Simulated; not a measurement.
# The crystal structure of SiO₂

SiO₂ (space group C222₁, No. 20), with a = 4.994 Å, b = 8.838 Å and c = 8.331 Å. Cell and atoms were relaxed with PBEsol.

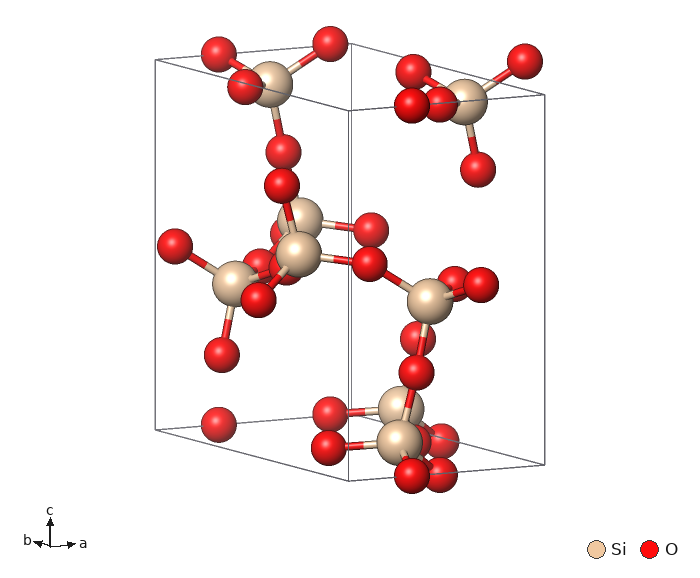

Thin lines mark the conventional cell. Atoms beyond the cell are drawn where they complete the neighbours of those inside.

Around each Si lie four O, at the corners of a tetrahedron, 1.61–1.62 Å away. The SiO₄ tetrahedra share corners with one another. Each O is bound to two Si. The bonds link all atoms into one three-dimensional net.

The conventional cell holds 8 formula units in 367.7 Å³, which makes a density of 2.17 g/cm³. This is not the usual form of SiO₂, which has the space group P3₁21.

Cost of the run (cell relaxation, PBEsol, SiO2, 12 atoms, k-mesh 6×4×6, cutoff 600 eV): 50 s of wall time on 4 threads of Arm Neoverse V1, shared host.
